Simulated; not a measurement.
**GaGeC (doublet): correlated methods under varied settings at a displaced geometry (v2)**

What do other methods and options give for GaGeC (doublet) at this geometry, and how long do they take?

Method: the settings change from run to run; program: unnamed code, Gaussian basis.

40 further runs of the same task are left out: 2 for a known fault of the program, 26 that didn't finish, 12 set aside as unsound or not needed.

### Step 1. What is computed

The geometry is a PBE0/def2-TZVP stationary point (not a proven minimum) with its atoms shifted at random (size 0.100 Å). No spin-orbit coupling is included. The filled d shell of Ga, Ge may be among the frozen orbitals whatever the setting's name suggests; the logs give the count.

3 atoms, charge 0, spin multiplicity 2.

Atoms are counted from 1 here; the program's logs count them from 0.

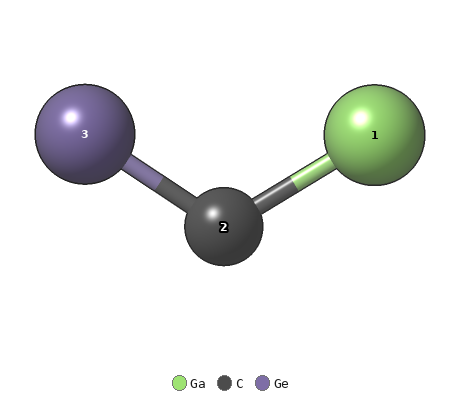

The geometry (gallium green, carbon dark grey, germanium purple); atoms are numbered from 1 in the order of the file.

### Step 2. CISD/6-31G*

File in.yaml:

```yaml
crystal:
  periodic: [false, false, false]
  atoms:
    - {symbol: Ga, position_ang: [0.054355, 0.086230, -1.556500]}
    - {symbol: C, position_ang: [-0.110519, -0.885895, 0.015198]}
    - {symbol: Ge, position_ang: [-0.033899, 0.063711, 1.491483]}
basis:
  gaussian: {orbitals: "6-31G*"}
magnetization: {spin_polarized: false, initial_magnetization: 1}
hamiltonian: {pseudopotentials: {relativity: scalar}}
correlation: {active_space: {ras: {orbitals: [5, 1, 50], electrons: 11, max_holes: 2, max_particles: 2}, fixed_orbitals: true}}
accuracy: high
scf: {lower_state_search: off}
output: {forces: true}
```

The run is started by

```sh
$ dft run in.yaml --threads 1 --pin off --events-out ev --progress --plain --max-ram 2393MiB
```

What it wrote:

```text
Functional definition: HF
  name "HF"
  cite "Fock, Z. Phys. 61, 126 (1930) doi:10.1007/BF01340294"
  parent pbe
  exchange = exact_x
  correlation = 0
these checks for a lower state are left out or cut short: starts, cluster_reference, orbital_swaps, neighbouring_geometries, increment
1532 factors; integrals over basis functions are off by at most 4.4e-9 eV
mean field evaluation 1: about -110705.0502 eV, gradient 3.1e1 eV
mean field evaluation 2: about -110705.0928 eV, gradient 3.1e1 eV
mean field evaluation 4: about -110708.0141 eV, gradient 4.0e0 eV
mean field evaluation 8: about -110708.1425 eV, gradient 8.5e-1 eV
mean field evaluation 16: about -110708.1892 eV, gradient 1.7e-4 eV
mean field -110708.18915488 eV, -4068.4509107360 hartree, gradient 1.5e-8 eV, S^2 0.750000; 0 other end points of the search recorded, 0 dependent functions left out
reference -110708.18915488 eV, -4068.4509107360 hartree; 35, 34 occupied and 50, 51 virtual orbitals, 1532 factors
state -110714.80179433 eV, -4068.6939207537 hartree
the calculation of the forces begins
Total energy: -110714.80179433 eV, -4068.6939207537 hartree
Relativity: scalar
Atom 0 at     0.054355     0.086230    -1.556500 Å, force    -0.005720    -0.010791     0.156174 eV/Å
Atom 1 at    -0.110519    -0.885895     0.015198 Å, force    -0.041603    -0.526368    -0.849239 eV/Å
Atom 2 at    -0.033899     0.063711     1.491483 Å, force     0.047323     0.537159     0.693065 eV/Å
Dipole moment:     0.052782     0.338170    -0.383649 e Å
Checks for a lower state left out: starts, cluster_reference, orbital_swaps, neighbouring_geometries, increment
```

Run time: 37 s. Hardware: 1 thread of AMD EPYC, shared host; peak memory 0.52 GiB.

From the report: 86,315 determinants.

### Step 3. CCSD(T) on ROHF/STO-3G

File in.yaml:

```yaml
crystal:
  periodic: [false, false, false]
  atoms:
    - {symbol: Ga, position_ang: [0.054355, 0.086230, -1.556500]}
    - {symbol: C, position_ang: [-0.110519, -0.885895, 0.015198]}
    - {symbol: Ge, position_ang: [-0.033899, 0.063711, 1.491483]}
basis:
  gaussian: {orbitals: STO-3G}
magnetization: {spin_polarized: false, initial_magnetization: 1}
correlation: {method: ccsd_t, electrons: valence}
```

The command is unchanged.

What it wrote (excerpt; [...] marks lines left out):

```text
Functional definition: HF
  name "HF"
  cite "Fock, Z. Phys. 61, 126 (1930) doi:10.1007/BF01340294"
  parent pbe
[...]
421 factors; integrals over basis functions are off by at most 4.7e-5 eV
[...]
mean field -108574.45667342 eV, -3990.0376883380 hartree, gradient 6.6e-8 eV, S^2 0.750000; 10 other end points of the search recorded, 0 dependent functions left out
[...]
determinant -108574.45667342 eV, -3990.0376883380 hartree, with singles and doubles -108579.54379063 eV, -3990.2246364477 hartree
determinant -108574.44620603 eV, -3990.0373036686 hartree, with singles and doubles -108579.52360099 eV, -3990.2238944920 hartree
determinant -108574.45667342 eV, -3990.0376883380 hartree, with singles and doubles -108579.54964898 eV, -3990.2248517378 hartree
determinant -108574.44620603 eV, -3990.0373036686 hartree, with singles and doubles -108579.52783505 eV, -3990.2240500906 hartree
[...]
unrestricted determinant -108574.78412632 eV, -3990.0497220103 hartree, S^2 1.6098
19 core orbitals not correlated: weight in the atoms' cores, before any rotation towards them, 0.999 or more for the frozen orbitals, at most 0.000 for the correlated occupied ones
reference -108574.45667342 eV, -3990.0376883380 hartree; 16, 15 occupied and 6, 7 virtual orbitals, 421 factors
second order -5.25666679 eV of doubles, -0.00057963 eV of singles
cycle   1  -5.09297604 eV  change   -4.8e-7 eV  update   9.0e-6
[...]
cycle  12  -5.09300451 eV  change   -1.1e-5 eV  update   6.1e-6
perturbative correction -0.38974174 eV, -0.0143227447 hartree
Total energy: -108579.93941966 eV, -3990.2391755462 hartree
```

It took 70 s on 1 thread of AMD EPYC, shared host.

From the report: correlation -5.4827 eV; T1 0.029; largest double amplitude 0.11.

### Step 4. HF/cc-pVDZ

in.yaml, as its differences from that of step 3:

```diff
@@ -7,4 +7,6 @@
 basis:
-  gaussian: {orbitals: STO-3G}
+  gaussian: {orbitals: cc-pVDZ}
 magnetization: {spin_polarized: false, initial_magnetization: 1}
-correlation: {method: ccsd_t, electrons: valence}
+hamiltonian: {xc: hf}
+scf: {lower_state_search: off}
+output: {orbitals: {seedname: orbitals}}
```

The command is unchanged.

What it wrote:

```text
Functional definition: HF
  name "HF"
  cite "Fock, Z. Phys. 61, 126 (1930) doi:10.1007/BF01340294"
  parent pbe
  exchange = exact_x
  correlation = 0
these checks for a lower state are left out or cut short: stability, starts, cluster_reference, orbital_swaps, neighbouring_geometries, increment
783 factors; integrals over basis functions are off by at most 6.2e-4 eV
mean field evaluation 1: about -109829.8039 eV, gradient 3.1e1 eV
mean field evaluation 2: about -109829.8575 eV, gradient 3.1e1 eV
mean field evaluation 4: about -109833.0729 eV, gradient 3.5e0 eV
mean field evaluation 8: about -109833.2198 eV, gradient 7.9e-1 eV
mean field evaluation 16: about -109833.2642 eV, gradient 3.4e-4 eV
mean field -109833.26420373 eV, -4036.2980118269 hartree, gradient 4.7e-6 eV, S^2 0.750000; 0 other end points of the search recorded, 0 dependent functions left out
reference -109833.26420373 eV, -4036.2980118269 hartree; 35, 34 occupied and 33, 34 virtual orbitals, 783 factors
Total energy: -109833.26420373 eV, -4036.2980118269 hartree
Checks for a lower state left out: stability, starts, cluster_reference, orbital_swaps, neighbouring_geometries, increment
```

It took 2.9 s on 1 thread of AMD EPYC, shared host.

### Step 5. BCCD on ROHF/cc-pVDZ

in.yaml, as its differences from that of step 4:

```diff
@@ -9,4 +9,4 @@
 magnetization: {spin_polarized: false, initial_magnetization: 1}
-hamiltonian: {xc: hf}
-scf: {lower_state_search: off}
-output: {orbitals: {seedname: orbitals}}
+hamiltonian: {pseudopotentials: {relativity: none}}
+correlation: {method: bccd, electrons: outside_noble_gas}
+output: {forces: true}
```

Launched as before.

What it wrote (excerpt; [...] marks lines left out):

```text
Functional definition: HF
  name "HF"
  cite "Fock, Z. Phys. 61, 126 (1930) doi:10.1007/BF01340294"
  parent pbe
[...]
783 factors; integrals over basis functions are off by at most 6.2e-4 eV
[...]
mean field -109833.26420373 eV, -4036.2980118269 hartree, gradient 4.7e-6 eV, S^2 0.750000; 11 other end points of the search recorded, 0 dependent functions left out
[...]
determinant -109833.26420373 eV, -4036.2980118269 hartree, with singles and doubles -109840.63018256 eV, -4036.5687065558 hartree
determinant -109833.12045878 eV, -4036.2927292972 hartree, with singles and doubles -109839.99734249 eV, -4036.5454501122 hartree
29 core orbitals not correlated: weight in the atoms' cores, before any rotation towards them, 0.993 or more for the frozen orbitals, at most 0.006 for the correlated occupied ones
reference -109833.26420373 eV, -4036.2980118269 hartree; 6, 5 occupied and 33, 34 virtual orbitals, 783 factors
second order -6.97097924 eV of doubles, -0.07588574 eV of singles
cycle   1  -7.33026746 eV  change    3.6e-2 eV  update   2.0e-2
[...]
cycle  21  -7.35259856 eV  change   -4.7e-7 eV  update   3.6e-7
[...]
Total energy: -109840.61680230 eV, -4036.5682148402 hartree
Atom 0 at     0.054355     0.086230    -1.556500 Å, force     0.033022     0.203992    -0.273616 eV/Å
Atom 1 at    -0.110519    -0.885895     0.015198 Å, force    -0.097349    -0.981258    -0.877219 eV/Å
Atom 2 at    -0.033899     0.063711     1.491483 Å, force     0.064327     0.777266     1.150834 eV/Å
Dipole moment:     0.055868     0.370677    -0.349657 e Å
```

Wall time 2 min (1 thread of AMD EPYC, shared host).

From the report: correlation -7.3526 eV; largest double amplitude 0.08.

### Step 6. CASSCF(3,3)/cc-pVDZ

File in.yaml:

```yaml
crystal:
  periodic: [false, false, false]
  atoms:
    - {symbol: Ga, position_ang: [0.054355, 0.086230, -1.556500]}
    - {symbol: C, position_ang: [-0.110519, -0.885895, 0.015198]}
    - {symbol: Ge, position_ang: [-0.033899, 0.063711, 1.491483]}
basis:
  gaussian: {orbitals: cc-pVDZ, point_charges: [{charge: 0.50, position_ang: [4.897, 0.371, 0.280]}]}
magnetization: {spin_polarized: false, initial_magnetization: 1}
correlation: {active_space: {window: {electrons: 3, orbitals: 3}, states: [{multiplicity: 2, weights: [1, 1]}, {multiplicity: 4, weights: [1]}]}}
```

The command is unchanged.

What it wrote (excerpt; [...] marks lines left out):

```text
Functional definition: HF
  name "HF"
  cite "Fock, Z. Phys. 61, 126 (1930) doi:10.1007/BF01340294"
  parent pbe
[...]
1355 factors; integrals over basis functions are off by at most 1.3e-7 eV
[...]
mean field -109833.27998796 eV, -4036.2985918864 hartree, gradient 2.9e-6 eV, S^2 0.750000; 8 other end points of the search recorded, 0 dependent functions left out
reference -109833.27998796 eV, -4036.2985918864 hartree; 35, 34 occupied and 33, 34 virtual orbitals, 1355 factors
state -109833.15900742 eV, -4036.2941459337 hartree
state -109832.96298393 eV, -4036.2869422031 hartree
state -109831.22786803 eV, -4036.2231778700 hartree
Total energy: -109832.44995313 eV, -4036.2680886689 hartree
```

Wall time 37 s (1 thread of AMD EPYC, shared host); peak memory 0.28 GiB.

From the report: 9 determinants; active occupations (of the averaged states) 1.32, 1.28, 0.41.

### Step 7. All runs side by side

```tsv
level	correlated	functions	energy (eV)	time
CISD/6-31G* (relativity set)	outside noble gas	85	-110714.8018	37 s
CCSD(T) on ROHF/STO-3G	valence	41	-108579.9394	70 s
HF/cc-pVDZ		68	-109833.2642	2.9 s
BCCD on ROHF/cc-pVDZ	outside noble gas	68	-109840.6168	2 min
CASSCF(3,3)/cc-pVDZ (mean of several states, beside a point charge)		68	-109832.4500	37 s
```

### Step 8. Results

```
quantity                        value
    runs                            5
quickest            HF/cc-pVDZ, 2.9 s
 slowest  BCCD on ROHF/cc-pVDZ, 2 min
```

What this shows: Total energies in different bases, with other cores or another treatment of relativity can't be set against each other. BCCD on ROHF/cc-pVDZ took 42 times as long as HF/cc-pVDZ; the jobs differ in more than the method.
